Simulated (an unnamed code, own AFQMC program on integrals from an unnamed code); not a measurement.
**ZrGe (singlet): AFQMC on the coupled-cluster ladder at distance Zr1–Ge2 = 2.669 Å, def2-SVP**

Aim: compute ZrGe (singlet) with auxiliary-field quantum Monte Carlo on the same integrals as coupled cluster, and set the energies side by side.

Computed with the unnamed code, Gaussian basis, and an in-house AFQMC program on its integrals; all values are calculated. Level: def2-SVP, frozen cores.

The runs, in order: PBE (unrestricted); r2SCAN (unrestricted); PBE0 (unrestricted); B3LYP (unrestricted); wB97M-V (unrestricted); B2PLYP (unrestricted); CCSD(T) on RHF; CCSDT(Q) on RHF; Free-projection AFQMC, CISD trial on RHF; UHF; CCSD(T) on UHF; CCSDT(Q) on UHF; Phaseless AFQMC, CISD trial on UHF; Phaseless AFQMC, single-determinant trial on UHF; Free-projection AFQMC, CISD trial on UHF.

9 further runs of the same task are left out: 9 that didn't finish.

## 1. The geometry

The geometry derives from a PBE0/def2-TZVP stationary point (not a proven minimum). One bond is set to the value named and the two fragments are kept rigid. No spin-orbit coupling is included. Elements past krypton take def2 core potentials. The filled d shell of Ge may be among the frozen orbitals whatever the setting's name suggests; the logs give the count.

2 atoms, charge 0, spin multiplicity 1.

Atoms are counted from 1 here; the program's logs count them from 0.

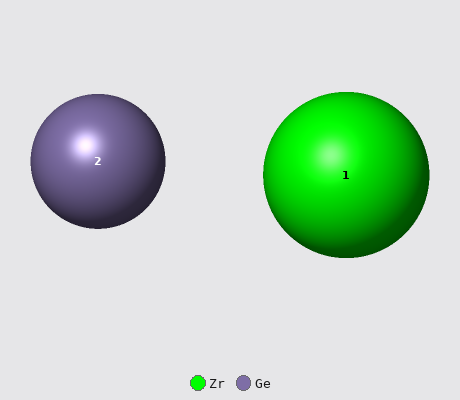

The structure; zirconium green, germanium purple; atoms are numbered from 1 in the order of the file.

## 2. PBE (unrestricted)

File in.yaml:

```yaml
crystal:
  periodic: [false, false, false]
  atoms:
    - {symbol: Zr, position_ang: [0.000000, 0.000000, 0.000000]}
    - {symbol: Ge, position_ang: [0.000000, 0.000000, 2.669000]}
basis:
  gaussian: {orbitals: def2-SVP}
magnetization: {spin_polarized: true, initial_magnetization: 0}
hamiltonian: {xc: {name: PBE}}
output: {orbitals: {seedname: orbitals}}
```

On the command line:

```bash
$ dft run in.yaml --threads 1 --pin off --events-out ev --progress --plain --max-ram 1382MiB
```

Log, cut to the lines that bear on the results:

```text
Functional definition: PBE
  name "PBE"
  cite "Perdew, Burke & Ernzerhof, Phys. Rev. Lett. 77, 3865 (1996) doi:10.1103/PhysRevLett.77.3865"
  parent pbe
[...]
629 factors; their error is unknown
[...]
mean field -57778.80344738 eV, -2123.3318628117 hartree, gradient 6.0e-6 eV, S^2 1.305967; 30 other end points of the search recorded, 0 dependent functions left out
reference -57778.80348054 eV, -2123.3318640303 hartree; 22, 22 occupied and 41, 41 virtual orbitals, 629 factors
Total energy: -57778.80348054 eV, -2123.3318640303 hartree
```

Run time: 23 s. Hardware: 1 thread of AMD EPYC 9R45 (Zen 5), shared host.

From the report: ⟨S²⟩ of the determinant 1.306 (pure singlet: 0.00). The determinant is far from a pure spin state, so its energy mixes those of several spin states (harmless only where they are near-degenerate, as at dissociation).

## 3. r2SCAN (unrestricted)

Changes to in.yaml since step 2:

```diff
@@ -8,3 +8,2 @@
 magnetization: {spin_polarized: true, initial_magnetization: 0}
-hamiltonian: {xc: {name: PBE}}
-output: {orbitals: {seedname: orbitals}}
+hamiltonian: {xc: {name: r2SCAN}}
```

Same command.

Log, cut to the lines that bear on the results:

```text
Functional definition: r2SCAN
  name "r2SCAN"
  cite "Furness, Kaplan, Ning, Perdew & Sun, J. Phys. Chem. Lett. 11, 8208 (2020) doi:10.1021/acs.jpclett.0c02405"
  cite "Furness, Kaplan, Ning, Perdew & Sun, J. Phys. Chem. Lett. 11, 9248 (2020) doi:10.1021/acs.jpclett.0c03077"
  parent r2scan
[...]
629 factors; their error is unknown
[...]
mean field -57787.34934468 eV, -2123.6459187448 hartree, gradient 5.3e-6 eV, S^2 2.083147; 31 other end points of the search recorded, 0 dependent functions left out
reference -57787.34937349 eV, -2123.6459198037 hartree; 22, 22 occupied and 41, 41 virtual orbitals, 629 factors
Total energy: -57787.34937349 eV, -2123.6459198037 hartree
```

Run time: 74 s. Hardware: 1 thread of AMD EPYC 9R45 (Zen 5), shared host.

From the report: ⟨S²⟩ of the determinant 2.083 (pure singlet: 0.00). The determinant is far from a pure spin state, so its energy mixes those of several spin states (harmless only where they are near-degenerate, as at dissociation).

## 4. PBE0 (unrestricted)

Changes to in.yaml since step 3:

```diff
@@ -8,2 +8,3 @@
 magnetization: {spin_polarized: true, initial_magnetization: 0}
-hamiltonian: {xc: {name: r2SCAN}}
+hamiltonian: {xc: {name: PBE0}}
+output: {orbitals: {seedname: orbitals}}
```

The command is unchanged.

Log, cut to the lines that bear on the results:

```text
Functional definition: PBE0
  name "PBE0"
  cite "Adamo & Barone, J. Chem. Phys. 110, 6158 (1999) doi:10.1063/1.478522"
  cite "Perdew, Burke & Ernzerhof, Phys. Rev. Lett. 77, 3865 (1996) doi:10.1103/PhysRevLett.77.3865"
  parent pbe
[...]
643 factors; integrals over basis functions are off by at most 5.4e-4 eV
[...]
mean field -57779.37328881 eV, -2123.3528040980 hartree, gradient 3.0e-6 eV, S^2 2.095353; 16 other end points of the search recorded, 0 dependent functions left out
reference -57779.37331386 eV, -2123.3528050184 hartree; 22, 22 occupied and 41, 41 virtual orbitals, 643 factors
Total energy: -57779.37331386 eV, -2123.3528050184 hartree
```

It took 24 s on 1 thread of AMD EPYC 9R45 (Zen 5), shared host.

From the report: ⟨S²⟩ of the determinant 2.095 (pure singlet: 0.00). The determinant is far from a pure spin state, so its energy mixes those of several spin states (harmless only where they are near-degenerate, as at dissociation).

## 5. B3LYP (unrestricted)

Changes to in.yaml since step 4:

```diff
@@ -8,3 +8,2 @@
 magnetization: {spin_polarized: true, initial_magnetization: 0}
-hamiltonian: {xc: {name: PBE0}}
-output: {orbitals: {seedname: orbitals}}
+hamiltonian: {xc: {name: B3LYP}}
```

Launched as before.

Log, cut to the lines that bear on the results:

```text
Functional definition: B3LYP
  name "B3LYP"
  cite "Stephens, Devlin, Chabalowski & Frisch, J. Phys. Chem. 98, 11623 (1994) doi:10.1021/j100096a001"
  cite "Becke, Phys. Rev. A 38, 3098 (1988) doi:10.1103/PhysRevA.38.3098"
  cite "Lee, Yang & Parr, Phys. Rev. B 37, 785 (1988) doi:10.1103/PhysRevB.37.785"
  cite "Vosko, Wilk & Nusair, Can. J. Phys. 58, 1200 (1980) doi:10.1139/p80-159"
[...]
643 factors; integrals over basis functions are off by at most 5.4e-4 eV
[...]
mean field -57788.55759784 eV, -2123.6903212295 hartree, gradient 4.4e-6 eV, S^2 2.013809; 26 other end points of the search recorded, 0 dependent functions left out
reference -57788.55777783 eV, -2123.6903278440 hartree; 22, 22 occupied and 41, 41 virtual orbitals, 643 factors
Total energy: -57788.55777783 eV, -2123.6903278440 hartree
```

Wall time 32 s (1 thread of AMD EPYC 9R45 (Zen 5), shared host).

From the report: ⟨S²⟩ of the determinant 2.014 (pure singlet: 0.00). The determinant is far from a pure spin state, so its energy mixes those of several spin states (harmless only where they are near-degenerate, as at dissociation).

## 6. wB97M-V (unrestricted)

Changes to in.yaml since step 5:

```diff
@@ -8,2 +8,3 @@
 magnetization: {spin_polarized: true, initial_magnetization: 0}
-hamiltonian: {xc: {name: B3LYP}}
+hamiltonian: {xc: {name: wB97M-V}}
+output: {orbitals: {seedname: orbitals}}
```

Same command.

Log, cut to the lines that bear on the results:

```text
Functional definition: wB97M-V
  name "wB97M-V"
  cite "Mardirossian & Head-Gordon, J. Chem. Phys. 144, 214110 (2016) doi:10.1063/1.4952647"
  cite "Becke, J. Chem. Phys. 107, 8554 (1997) doi:10.1063/1.475007"
  cite "Vydrov & Van Voorhis, J. Chem. Phys. 133, 244103 (2010) doi:10.1063/1.3521275"
  # Of w^i u^j: cxij and so on, Table III.
[...]
  gx(w, u) = 1 - cx + cx01*u + cx10*w
  gss(w, u) = css00 + css04*u^4 + css10*w + css20*w^2 + css43*w^4*u^3
  gos(w, u) = cos00 + cos10*w + (cos20 + cos21*u)*w^2 + (cos60 + cos61*u)*w^6
[...]
      + integral(e_c_pw_mod_opposite_spin*gos(b97_w_opposite, b97_u_opposite)) + vv10(b, c)
643 factors; integrals over basis functions are off by at most 5.4e-4 eV
168 factors; integrals over basis functions are off by at most 5.9e-5 eV
[...]
mean field -57781.05407050 eV, -2123.4145716858 hartree, gradient 5.6e-6 eV, S^2 2.050682; 14 other end points of the search recorded, 0 dependent functions left out
reference -57781.05410573 eV, -2123.4145729805 hartree; 22, 22 occupied and 41, 41 virtual orbitals, 643 factors
Total energy: -57781.05410573 eV, -2123.4145729805 hartree
```

Wall time 1.9 min (1 thread of AMD EPYC 9R45 (Zen 5), shared host); peak memory 0.39 GiB.

From the report: ⟨S²⟩ of the determinant 2.051 (pure singlet: 0.00). The determinant is far from a pure spin state, so its energy mixes those of several spin states (harmless only where they are near-degenerate, as at dissociation).

## 7. B2PLYP (unrestricted)

Changes to in.yaml since step 6:

```diff
@@ -8,3 +8,3 @@
 magnetization: {spin_polarized: true, initial_magnetization: 0}
-hamiltonian: {xc: {name: wB97M-V}}
-output: {orbitals: {seedname: orbitals}}
+hamiltonian: {xc: {name: B2PLYP}}
+correlation: {electrons: outside_noble_gas}
```

Same command.

Log, cut to the lines that bear on the results:

```text
Functional definition: B2PLYP
  name "B2PLYP"
  cite "Grimme, J. Chem. Phys. 124, 034108 (2006) doi:10.1063/1.2148954"
  cite "Becke, Phys. Rev. A 38, 3098 (1988) doi:10.1103/PhysRevA.38.3098"
  cite "Lee, Yang & Parr, Phys. Rev. B 37, 785 (1988) doi:10.1103/PhysRevB.37.785"
[...]
643 factors; integrals over basis functions are off by at most 5.4e-4 eV
[...]
mean field -57769.90312894 eV, -2123.0047821418 hartree, gradient 2.4e-6 eV, S^2 2.267514; 20 other end points of the search recorded, 0 dependent functions left out
18 core orbitals not correlated: weight in the atoms' cores, before any rotation towards them, 0.999 or more for the frozen orbitals, at most 0.001 for the correlated occupied ones
reference -57769.90324179 eV, -2123.0047862889 hartree; 4, 4 occupied and 41, 41 virtual orbitals, 643 factors
second order -3.84437083 eV of doubles, -0.00000000 eV of singles
Total energy: -57770.94122191 eV, -2123.0429313549 hartree
```

It took 36 s on 1 thread of AMD EPYC 9R45 (Zen 5), shared host.

From the report: ⟨S²⟩ of the determinant 2.268 (pure singlet: 0.00). The determinant is far from a pure spin state, so its energy mixes those of several spin states (harmless only where they are near-degenerate, as at dissociation).

## 8. CCSD(T) on RHF

File in.yaml:

```yaml
crystal:
  periodic: [false, false, false]
  atoms:
    - {symbol: Zr, position_ang: [0.000000, 0.000000, 0.000000]}
    - {symbol: Ge, position_ang: [0.000000, 0.000000, 2.669000]}
basis:
  gaussian: {orbitals: def2-SVP}
magnetization: {spin_polarized: false}
correlation: {method: ccsd_t, electrons: outside_noble_gas, hamiltonian_folder: ham}
```

The command is unchanged.

Log, cut to the lines that bear on the results:

```text
Functional definition: HF
  name "HF"
  cite "Fock, Z. Phys. 61, 126 (1930) doi:10.1007/BF01340294"
  parent pbe
[...]
643 factors; integrals over basis functions are off by at most 5.4e-4 eV
[...]
mean field -57727.28789071 eV, -2121.4387010227 hartree, gradient 4.3e-6 eV, S^2 0.000000; 27 other end points of the search recorded, 0 dependent functions left out; unrestricted orbitals would lower it
[...]
determinant -57727.28789071 eV, -2121.4387010227 hartree, with singles and doubles -57732.24820973 eV, -2121.6209893841 hartree
determinant -57727.03783840 eV, -2121.4295117697 hartree, with singles and doubles -57732.78261481 eV, -2121.6406284089 hartree
determinant -57726.96279827 eV, -2121.4267540958 hartree, with singles and doubles -57732.76445545 eV, -2121.6399610646 hartree
determinant -57726.34406754 eV, -2121.4040161608 hartree, with singles and doubles -57730.86350627 eV, -2121.5701024706 hartree
[...]
determinant -57727.03783840 eV, -2121.4295117697 hartree, with singles and doubles -57732.79536716 eV, -2121.6410970490 hartree
determinant -57726.96279827 eV, -2121.4267540958 hartree, with singles and doubles -57732.77102224 eV, -2121.6402023894 hartree
[...]
unrestricted determinant -57730.04156338 eV, -2121.5398966267 hartree, S^2 2.7125
18 core orbitals not correlated: weight in the atoms' cores, before any rotation towards them, 0.999 or more for the frozen orbitals, at most 0.000 for the correlated occupied ones
reference -57726.96279827 eV, -2121.4267540958 hartree; 4, 4 occupied and 41, 41 virtual orbitals, 643 factors
second order -6.08108257 eV of doubles, -0.00000000 eV of singles
cycle   1  -5.80822717 eV  change   -3.2e-6 eV  update   3.2e-6
perturbative correction -0.63525890 eV, -0.0233453339 hartree
WARN: the results are in doubt because among natural orbitals full CI differs from the method by -0.097 eV
Total energy: -57733.40628434 eV, -2121.6635478413 hartree
In doubt: among natural orbitals full CI differs from the method by -0.097 eV
```

It took 20 s on 1 thread of AMD EPYC 9R45 (Zen 5), shared host.

From the report: correlation -6.4435 eV; T1 0.053; largest double amplitude 0.18. The program marks this result as in doubt; its last lines say why.

This run also writes the integrals to the folder ham.

## 9. CCSDT(Q) on RHF

Changes to in.yaml since step 8:

```diff
@@ -8,2 +8,2 @@
 magnetization: {spin_polarized: false}
-correlation: {method: ccsd_t, electrons: outside_noble_gas, hamiltonian_folder: ham}
+correlation: {method: ccsdt_q, electrons: outside_noble_gas}
```

The command is unchanged.

Log, cut to the lines that bear on the results:

```text
Functional definition: HF
  name "HF"
  cite "Fock, Z. Phys. 61, 126 (1930) doi:10.1007/BF01340294"
  parent pbe
[...]
1044 factors; integrals over basis functions are off by at most 1.9e-7 eV
[...]
mean field -57727.28790462 eV, -2121.4387015335 hartree, gradient 2.0e-6 eV, S^2 0.000000; 25 other end points of the search recorded, 0 dependent functions left out; unrestricted orbitals would lower it
[...]
determinant -57727.28790462 eV, -2121.4387015335 hartree, with singles and doubles -57732.24823040 eV, -2121.6209901440 hartree
determinant -57727.03785987 eV, -2121.4295125586 hartree, with singles and doubles -57732.78263795 eV, -2121.6406292591 hartree
determinant -57726.96282171 eV, -2121.4267549572 hartree, with singles and doubles -57732.76447317 eV, -2121.6399617156 hartree
[...]
determinant -57727.28790462 eV, -2121.4387015335 hartree, with singles and doubles -57732.25941360 eV, -2121.6214011189 hartree
determinant -57727.03785987 eV, -2121.4295125586 hartree, with singles and doubles -57732.79538652 eV, -2121.6410977603 hartree
determinant -57726.96282171 eV, -2121.4267549572 hartree, with singles and doubles -57732.77103862 eV, -2121.6402029917 hartree
[...]
unrestricted determinant -57730.04158257 eV, -2121.5398973320 hartree, S^2 2.7125
18 core orbitals not correlated: weight in the atoms' cores, before any rotation towards them, 0.999 or more for the frozen orbitals, at most 0.000 for the correlated occupied ones
reference -57726.96282171 eV, -2121.4267549572 hartree; 4, 4 occupied and 41, 41 virtual orbitals, 1044 factors
second order -6.08108997 eV of doubles, -0.00000000 eV of singles
cycle   1  -4.94718989 eV  change     1.1e0 eV  update   2.8e-1
[...]
cycle  30  -6.46522384 eV  change    4.2e-7 eV  update   1.0e-6
perturbative correction -0.16924406 eV, -0.0062196044 hartree
Total energy: -57733.59728961 eV, -2121.6705671555 hartree
```

Run time: 30 s. Hardware: 1 thread of AMD EPYC 9R45 (Zen 5), shared host; peak memory 0.27 GiB.

From the report: correlation -6.6345 eV; T1 0.053; largest double amplitude 0.24.

## 10. Free-projection AFQMC, CISD trial on RHF

It reads the integrals that the CCSD(T) run on this determinant wrote.

On the command line:

```bash
$ afqmc ham --method free --trial cisd --walkers 60 --time-step 0.03 --max-blocks 80 --target-error 0.00034 --factor-cut 1e-05 --seed 4126 --times 0,0.3,0.6,1.2,1.8,2.4,3.6,4.8,6 --taylor-order 8
```

Log:

```text
orbitals 45  electrons 4 4  factors 380 of 643
reference energy -2121.42675410 Eh
CCSD correlation -0.21344848 Eh in 17 cycles, weight of the determinant in the CISD state 0.7412
repeat  energy at the last time / Eh  error
    10  -2121.663258  0.005311
    20  -2121.666735  0.005963
    30  -2121.669471  0.004667
    40  -2121.668949  0.003612
    50  -2121.671157  0.003374
    60  -2121.671407  0.002968
    70  -2121.671436  0.002824
    80  -2121.671256  0.002677
time / (1/Eh)  energy / Eh  error  mean overlap
  0.00  -2121.639909  0.000996  1.3463
  0.30  -2121.647453  0.001076  1.3582
  0.60  -2121.652031  0.001010  1.3575
  1.20  -2121.657888  0.000866  1.3726
  1.80  -2121.661268  0.001053  1.3818
  2.40  -2121.661947  0.000958  1.3844
  3.60  -2121.664286  0.001312  1.4309
  4.80  -2121.667215  0.001793  1.4799
  6.00  -2121.671256  0.002677  1.4868
energy -2121.671256 +/- 0.002677 Eh
```

Energy -57733.6160 ± 0.0728 eV. The run doesn't count as converged. Caveats: remainder of the start not in the error; start not forgotten; error above the target; large difference.

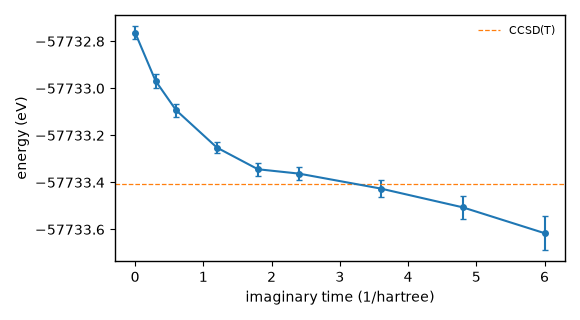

Energy against projection time, with error bars.

## 11. UHF

File in.yaml:

```yaml
crystal:
  periodic: [false, false, false]
  atoms:
    - {symbol: Zr, position_ang: [0.000000, 0.000000, 0.000000]}
    - {symbol: Ge, position_ang: [0.000000, 0.000000, 2.669000]}
basis:
  gaussian: {orbitals: def2-SVP}
magnetization: {spin_polarized: true, initial_magnetization: 0}
hamiltonian: {xc: hf}
output: {orbitals: {seedname: orbitals}}
```

On the command line:

```bash
$ dft run in.yaml --threads 1 --pin off --events-out ev --progress --plain --max-ram 1382MiB
```

Log, cut to the lines that bear on the results:

```text
Functional definition: HF
  name "HF"
  cite "Fock, Z. Phys. 61, 126 (1930) doi:10.1007/BF01340294"
  parent pbe
[...]
643 factors; integrals over basis functions are off by at most 5.4e-4 eV
[...]
mean field -57730.04156343 eV, -2121.5398966285 hartree, gradient 7.9e-6 eV, S^2 2.712493; 16 other end points of the search recorded, 0 dependent functions left out
reference -57730.04156343 eV, -2121.5398966285 hartree; 22, 22 occupied and 41, 41 virtual orbitals, 643 factors
Total energy: -57730.04156343 eV, -2121.5398966285 hartree
```

Run time: 8 s. Hardware: 1 thread of AMD EPYC 9R45 (Zen 5), shared host.

From the report: ⟨S²⟩ of the determinant 2.712 (pure singlet: 0.00). The determinant is far from a pure spin state, so its energy mixes those of several spin states (harmless only where they are near-degenerate, as at dissociation).

## 12. CCSD(T) on UHF

Changes to in.yaml since step 11:

```diff
@@ -8,3 +8,2 @@
 magnetization: {spin_polarized: true, initial_magnetization: 0}
-hamiltonian: {xc: hf}
-output: {orbitals: {seedname: orbitals}}
+correlation: {method: ccsd_t, electrons: outside_noble_gas, hamiltonian_folder: ham}
```

The command is unchanged.

Log, cut to the lines that bear on the results:

```text
Functional definition: HF
  name "HF"
  cite "Fock, Z. Phys. 61, 126 (1930) doi:10.1007/BF01340294"
  parent pbe
[...]
643 factors; integrals over basis functions are off by at most 5.4e-4 eV
[...]
mean field -57730.04156343 eV, -2121.5398966285 hartree, gradient 1.6e-7 eV, S^2 2.712493; 48 other end points of the search recorded, 0 dependent functions left out
determinant -57730.04156343 eV, -2121.5398966285 hartree, with singles and doubles -57732.95882352 eV, -2121.6471039594 hartree
determinant -57730.02049840 eV, -2121.5391225029 hartree, with singles and doubles -57732.96324512 eV, -2121.6472664503 hartree
determinant -57729.96698357 eV, -2121.5371558693 hartree, with singles and doubles -57733.01254759 eV, -2121.6490782824 hartree
determinant -57729.85906375 eV, -2121.5331898887 hartree, with singles and doubles -57732.85566374 eV, -2121.6433129074 hartree
[...]
determinant -57728.55963762 eV, -2121.4854368594 hartree, with singles and doubles -57732.62003859 eV, -2121.6346538429 hartree
determinant -57728.54061258 eV, -2121.4847377020 hartree, with singles and doubles -57732.61368598 eV, -2121.6344203889 hartree
determinant -57728.23324441 eV, -2121.4734421300 hartree, with singles and doubles -57731.55525409 eV, -2121.5955237342 hartree
[...]
18 core orbitals not correlated: weight in the atoms' cores, before any rotation towards them, 0.999 or more for the frozen orbitals, at most 0.001 for the correlated occupied ones
reference -57729.96698379 eV, -2121.5371558774 hartree; 4, 4 occupied and 41, 41 virtual orbitals, 643 factors
second order -2.23936876 eV of doubles, -0.00000000 eV of singles
cycle   1  -3.06937395 eV  change    2.2e-8 eV  update   5.1e-6
perturbative correction -0.19200362 eV, -0.0070560030 hartree
WARN: the results are in doubt because among natural orbitals full CI differs from the method by +0.118 eV
Total energy: -57733.22836136 eV, -2121.6570092925 hartree
In doubt: among natural orbitals full CI differs from the method by +0.118 eV
```

Wall time 70 s (1 thread of AMD EPYC 9R45 (Zen 5), shared host).

From the report: ⟨S²⟩ of the determinant 2.720 (pure singlet: 0.00); correlation -3.2614 eV; T1 0.083; largest double amplitude 0.09. The determinant is far from a pure spin state, so its energy mixes those of several spin states (harmless only where they are near-degenerate, as at dissociation). Mind the lines of doubt at the end of the log.

This run also writes the integrals to the folder ham.

[end of part 1 of 2]
